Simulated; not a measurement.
**Single-point calculation, with input and output: TiGe$_{53}$ (part 1 of 2)**

The run: single-point calculation of TiGe$_{53}$ (defect cell, 54 atoms in the cell). Method and program: DFT PBE, scalar-relativistic, plane waves, PAW, spin-polarised.

The structure derives from an entry of the Crystallography Open Database.

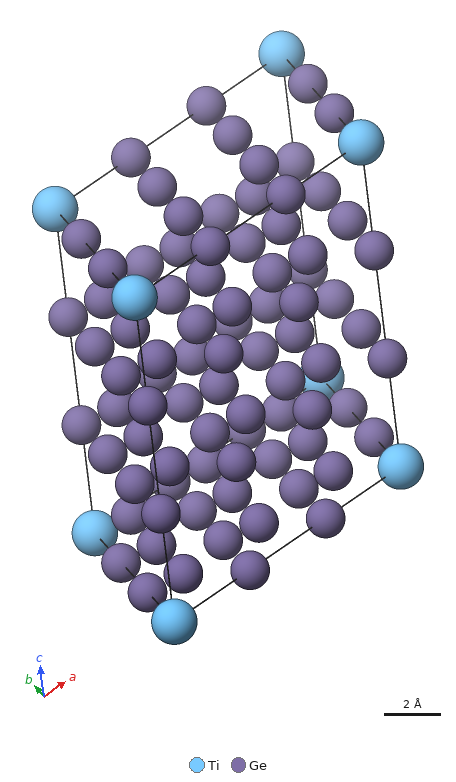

The structure (spheres-only view of the cell of the calculation, seen slightly off an axis). An atom can appear more than once, as a periodic image.

Input file
```yaml
crystal:
  lattice:
    - [0.0, 8.48673, 8.48673]
    - [8.48673, 0.0, 8.48673]
    - [8.48673, 8.48673, 0.0]
  atoms:
    - { symbol: Ti, position: [5.026e-06, -9.28108e-05, 3.6823e-06] }
    - { symbol: Ge, position: [-0.0010012258, -0.0008244793, 0.333920069] }
    - { symbol: Ge, position: [-0.0009361716, -0.0008123673, 0.6671101158] }
    - { symbol: Ge, position: [-0.001072172, 0.3346979185, -0.0008687857] }
    - { symbol: Ge, position: [0.0007858376, 0.3330523136, 0.3330270092] }
    - { symbol: Ge, position: [-0.0010681795, 0.3339242762, 0.6679488186] }
    - { symbol: Ge, position: [-0.0011076232, 0.667810671, -0.0008795915] }
    - { symbol: Ge, position: [-0.0010256656, 0.6670865544, 0.334671302] }
    - { symbol: Ge, position: [-0.0004980982, 0.6668996983, 0.6667231184] }
    - { symbol: Ge, position: [0.3342794323, -0.0005569986, -0.0011048323] }
    - { symbol: Ge, position: [0.3329175576, 0.0011657161, 0.3327289515] }
    - { symbol: Ge, position: [0.3343641647, -0.000882444, 0.66727492] }
    - { symbol: Ge, position: [0.3328073866, 0.3334227574, 0.0008467167] }
    - { symbol: Ge, position: [0.3328179932, 0.3330346484, 0.3331261644] }
    - { symbol: Ge, position: [0.3332426252, 0.3334785, 0.6665714512] }
    - { symbol: Ge, position: [0.3340817378, 0.6677172806, -0.0008115846] }
    - { symbol: Ge, position: [0.3332230678, 0.6667398448, 0.3333866958] }
    - { symbol: Ge, position: [0.3332436682, 0.6667442102, 0.6665573614] }
    - { symbol: Ge, position: [0.6674401774, -0.0005539164, -0.0010976504] }
    - { symbol: Ge, position: [0.6674651276, -0.0008491845, 0.3341324445] }
    - { symbol: Ge, position: [0.6667761134, -0.0002832783, 0.6666122417] }
    - { symbol: Ge, position: [0.6671356781, 0.3346122147, -0.000796992] }
    - { symbol: Ge, position: [0.6664220184, 0.3335120355, 0.3333763243] }
    - { symbol: Ge, position: [0.6664549118, 0.3335108346, 0.6665618882] }
    - { symbol: Ge, position: [0.6665675103, 0.6670447343, -0.0002628685] }
    - { symbol: Ge, position: [0.6663708684, 0.6667266, 0.3334329257] }
    - { symbol: Ge, position: [0.6666617454, 0.666829314, 0.6667717002] }
    - { symbol: Ge, position: [0.0845830358, 0.0850432533, 0.0841917584] }
    - { symbol: Ge, position: [0.0823610594, 0.0825093467, 0.4171760561] }
    - { symbol: Ge, position: [0.0846792869, 0.0842287459, 0.7461235368] }
    - { symbol: Ge, position: [0.0822757584, 0.4178745143, 0.0825072262] }
    - { symbol: Ge, position: [0.0822755651, 0.4171278559, 0.4179930784] }
    - { symbol: Ge, position: [0.083222499, 0.4167711062, 0.7499918158] }
    - { symbol: Ge, position: [0.0844106987, 0.7460206111, 0.0850465661] }
    - { symbol: Ge, position: [0.0832457676, 0.7499987366, 0.4166273344] }
    - { symbol: Ge, position: [0.0832483988, 0.7500634181, 0.7499095118] }
    - { symbol: Ge, position: [0.4174680044, 0.0828683813, 0.0822312383] }
    - { symbol: Ge, position: [0.4175086394, 0.0825072279, 0.4173228443] }
    - { symbol: Ge, position: [0.4166949462, 0.0834949756, 0.7497343024] }
    - { symbol: Ge, position: [0.4171979609, 0.4177641106, 0.0826107662] }
    - { symbol: Ge, position: [0.4162708309, 0.4165399595, 0.4164632807] }
    - { symbol: Ge, position: [0.4163011932, 0.4166117624, 0.7505529284] }
    - { symbol: Ge, position: [0.4164859184, 0.7502895332, 0.0833849259] }
    - { symbol: Ge, position: [0.4162382835, 0.7508634739, 0.4163805986] }
    - { symbol: Ge, position: [0.4165803579, 0.7499893868, 0.7499865852] }
    - { symbol: Ge, position: [0.7461271858, 0.0849385433, 0.0844208053] }
    - { symbol: Ge, position: [0.7498572013, 0.0835022497, 0.4165252222] }
    - { symbol: Ge, position: [0.7499219363, 0.0835393848, 0.7497223434] }
    - { symbol: Ge, position: [0.7497663793, 0.416962416, 0.0833919458] }
    - { symbol: Ge, position: [0.7504769442, 0.4165338447, 0.4164409134] }
    - { symbol: Ge, position: [0.7497697654, 0.4167209092, 0.750059024] }
    - { symbol: Ge, position: [0.7497272701, 0.7502875375, 0.0834234321] }
    - { symbol: Ge, position: [0.7498234164, 0.7499708676, 0.416704342] }
    - { symbol: Ge, position: [0.749831018, 0.7500516128, 0.7500512933] }
magnetization:
  spin_polarized: true
basis:
  ecutwfc: 420
  fft_grid_basis: typed
kpoints:
  mp_grid: { grid: [1, 1, 1] }
hamiltonian:
  xc: pbe
  pseudopotentials: { kind: paw }
scf:
  occupations: { method: gaussian, width: 0.05 }
  n_extra_bands: 20
output:
  forces: true
  stress: false
  eigenvalues: true
  bader: false
  write_density: false
  volumetric_format: npy
  populations: true
  band_densities:
    - { e_range: [-0.73, -0.12] }
    - { e_range: [0.11, 0.72] }
    - { e_range: [-0.16, -0.1] }
    - { e_range: [0.81, 0.91] }
    - { e_range: [-1.26, -0.92] }
  dos:
    e_range: [-30, 8]
    de: 0.02
    method: { smearing: { sigma: 0.03, scheme: gaussian } }
    projected: { site_lists: { Ge: [Ge], Ti: [Ti] } }
checkpoint:
  read: start.run
  write: ck
  compress: false
  write_wavefunctions: false
  write_every: 100000
```

Run on 8 threads of Intel Xeon (Granite Rapids), 32 GiB of memory available, shared host.

Launched with:
```bash
dft run input.yaml --threads 8 --pin off --max-ram 16384MiB --backend cpu --events-out ev --progress --plain --runs-dir out
```

Log
```
Warning: checkpoint.read: spin seed differs: saved a98b24f8ca70…, current fabeab18c3a5…; the loaded state replaces the seed-built initial guess (but the starting_ns of a DFT+U solve that opens without the state's occupation matrices), so the run may converge into the producing seed's basin, or, where the symmetry group that follows from this deck's starting moments and starting_ns does not hold the saved magnetisation, lose that magnetisation at its first build. Where atoms have moved since the state was saved, this difference can also decide whether moments are moved with them. A self-consistent run of this deck without the state starts from its starting moments and, under a DFT+U term, its starting_ns
scf.n_extra_bands = 20 over 377 filled bands (N_el = 754.0): the run solves 397 bands
Engine: dft, x86_64-unknown-linux-gnu
Pseudopotentials: kind: paw
Pseudopotential: Ti, paw, valence charge 12, recommended cutoff 420 eV (normal), Ti.paw
Pseudopotential: Ge, paw, valence charge 14, recommended cutoff 420 eV (normal), Ge.paw
Functional definition: PBE
  parameter kappa = 0.804
  parameter beta = 0.06672455060314922
  exchange = pbe_x(kappa = kappa, mu = beta*pi^2/3)
  correlation = pbe_c(beta = beta)
Crystal: 54 atoms, lattice volume = 1222.506 Å³
Basis set: ecut = 420 eV, 23973 PW (Γ), exchange–correlation on 162×162×162 points (8 copies of the dense FFT grid, shifted against one another)
Bands: 397, of which v1, the nominal top of the filled ones, is band 377 counted from 1 (376 counted from 0)
Symmetry: 1 space group operations
Space group: P1 (ITA 1), of the structure as read, at distance tolerance 1.1e-4 Å
k-points: 1
Non-local potential: Ti, projectors of the file, l = 0: 3, l = 1: 2, l = 2: 3, l = 3: 1
Non-local potential: Ge, projectors of the file, l = 0: 2, l = 1: 2, l = 2: 3, l = 3: 1
PAW form: soft (Blöchl's): semilocal exchange-correlation on the pseudo side does not see the compensation charge
PAW one-centre angular grid: Ti, 590 points (default); XC on 64 Gauss nodes
PAW one-centre angular grid: Ge, 590 points (default); XC on 64 Gauss nodes
Initial density: read from a saved state, or passed on in memory by an earlier SCF of this step, an earlier step, the calling program or the single point that the run made first
Stability of the state it starts from, as read at its close in the collinear treatment: not read negative (Ritz values of 1 − χ₀K, real part plus size of imaginary part, from 0.89 to 0.91, by its mixing steps under no symmetry); its run was given moments
Initial wavefunctions: pseudopotential atomic-orbital guess
Functional: x = pbe(κ = 0.804, μ = 0.2195149727645171), c = pbe(β = 0.06672455060314922)
iter 1 solved again at ethr=3.06e-10 eV; its pass at ethr=3.10e-3 eV (dr2=2.30e-6 eV) is discarded
SCF iter   1: F=—  HF=-230113.423383 eV  |F-HF|=—  |Δ(HF+E_count)|=         —  Δρ=3.45e-7 (↑2.52e-7 ↓3.45e-7)  dr2=9.62e-9  dr2_m=1.20e-10  M=-0.000 μB ∫|m|=0.000 μB  β_m=0.30  ethr=3.06e-10  ⟨swp⟩=4.0  Hψ=6002  notcnv=0
preconditioner: auto → Resta (q_TF=auto, 2.517 Å⁻¹)  ε∞=3.2  [insulator: Δε(μ)=0.247 eV  Ē_g=19.750 eV  σ=0.050 eV  W_gap=1.00  n_scr=330 (ndim 8)  ℏωp=29.0 eV  f_vac=0.093  D(μ)=0.17/eV (n_scr^D=0)  ε∞_Penn≈3.2]
spin=Collinear: Resta preconditioning applied to the charge; magnetization (m = ρ↑ − ρ↓) channel mixes plain (no charge-response kernel on spin).
SCF iter   2: F=-230113.423383 eV  HF=-230113.423383 eV  |F-HF|=7.86e-10  |Δ(HF+E_count)|=   2.27e-9  Δρ=3.00e-7 (↑3.00e-7 ↓2.20e-7)  dr2=5.23e-9  dr2_m=8.47e-11  M=-0.000 μB ∫|m|=0.000 μB  ethr=1.28e-12  ⟨swp⟩=4.0  Hψ=1851  notcnv=0
SCF 1 converged in 2 iterations: F = -230113.423383 eV  dr2 = 5.23e-9
  greatest PAW one-centre occupation: 0.999 electrons in one spin orbital (limit 2), on the Ti atom at site 0 (counted from 0), in its partial waves of l = 0
NSCF: frozen V_eff on 1 k-points
SCF converged after 2 iterations
Magnetization: -0.0000 μB (377.0000 up, 377.0000 down)
Absolute magnetization: 0.0001 μB (∫|ρ↑−ρ↓|, with the PAW one-centre terms)
Spin contamination: 0.0000 ħ² per cell (⟨S²⟩ above its minimum at these occupations)
Per-site moments (μB) at R_I (Å): [(-9.277014525320489e-6, 1.0262640714128974), (7.095125339524713e-7, 1.0071323758537865), (7.26183646194046e-7, 1.0070600391643183), (7.114360937856144e-7, 1.0071238713542496), (-2.5213004872857347e-7, 1.0118356922990035), (6.935688290232472e-7, 1.0072143548417554), (7.106407015515213e-7, 1.0072263283301683), (7.280035555155773e-7, 1.007125650297624), (-9.191421868548956e-8, 1.009256720964838), (7.140868905764684e-7, 1.0071841212850592), (-2.5759891843921895e-7, 1.011809217505973), (7.199452157709646e-7, 1.0070757527250618), (-2.5211415512356044e-7, 1.0117751883784794), (-2.535279279329041e-7, 1.0117806730833487), (-5.478834858771127e-8, 1.0105206879444968), (7.094199666643459e-7, 1.0072556912936554), (-6.192548550138246e-8, 1.010495469752995), (-5.8666929557724496e-8, 1.01056790018885), (7.144887719488666e-7, 1.0072052545180252), (7.132732854270269e-7, 1.007111151867929), (-8.515732244500335e-8, 1.0092337439431573), (7.103182597635062e-7, 1.0071442562814519), (-5.4888464740261404e-8, 1.0105240800611346), (-5.8174218578544214e-8, 1.010471897890993), (-9.219258115351212e-8, 1.0093175855472125), (-5.97868474108159e-8, 1.010458756854292), (-9.406970384757406e-8, 1.0092577884852643), (3.2155184444596595e-7, 1.0093589028248944), (1.9167569478398395e-7, 1.010320467372317), (3.170983164139612e-7, 1.0094154149237842), (1.8079196196010138e-7, 1.0101851008088734), (1.8201223727705856e-7, 1.010408238542686), (7.768729773977877e-9, 1.0071238713542496), (3.0812003993440224e-7, 1.0092365665328364), (-1.234048579921779e-9, 1.007125650297624), (-4.944866494424856e-10, 1.0070600391643183), (1.928750555866715e-7, 1.0103851664953254), (1.8923813879047035e-7, 1.0103935666894723), (-7.260127741834704e-9, 1.0072042752200812), (1.844169075814557e-7, 1.0103354878588309), (8.76135104111687e-8, 1.0110281158713808), (8.510844710291103e-8, 1.011125893434308), (-5.567575118226334e-10, 1.0071841212850592), (9.441523545665854e-8, 1.0111282455083157), (-1.8056748575792414e-9, 1.0070757527250618), (3.1889735374677284e-7, 1.0094312453537662), (-4.329781605456864e-9, 1.007111151867929), (-8.012350453470141e-9, 1.007134351831576), (1.100933654581838e-9, 1.0072110162555357), (8.710864422713912e-8, 1.011079871508441), (6.307981268703706e-9, 1.0071442562814519), (5.895691088947451e-10, 1.0072052545180252), (-3.0965151662527694e-9, 1.0071697161874003), (2.718641375887464e-7, 1.0092337439431573)]
Free energy (F): -230113.423383 eV
Harris-Foulkes:  -230113.423383 eV  (|F-HF|=7.86e-10)
Internal energy: -230113.423170 eV  (E = F + TS)
E sigma→0 (E₀):  -230113.423277 eV
Entropy (-TS):   -0.000213 eV (-0.004 meV/atom)
Fermi energy:    8.637701 eV
--- Per-component energies (eV) ---
  E_band       = -8007.321969
  E_kinetic    = 6225.640346
  E_local      = -132247.597696  (includes V_loc(G=0)·N_el)
  E_nonlocal   = 22245.574693
  E_hartree    = 58093.974645
  E_xc         = -4104.004966
  E_vxc        = -3550.298619  (∫ρ·V_xc dr)
  E_paw        = -108162.077352  (= ΣΔE_a)
  E_vpaw       = -16868.608720  (= ΣTr[D̂ρ^β])
  E_aug_tail   = 0.019149  (compensation charges beyond the density's cutoff)
  E_ewald      = -72164.951989
  E_smearing   = -0.000213  (= −TS)
  E_closure    = -0.000000  (closes the sum)
  Σ components = -230113.423383   (vs F -230113.423383, Δ=0.00e0)
```

Run time: the run behind this (54 atoms in its input, 2 SCF iterations) took 45 s of wall time on 8 threads of Intel Xeon 6975P-C (Granite Rapids). The machine was shared, and the program was a development build.
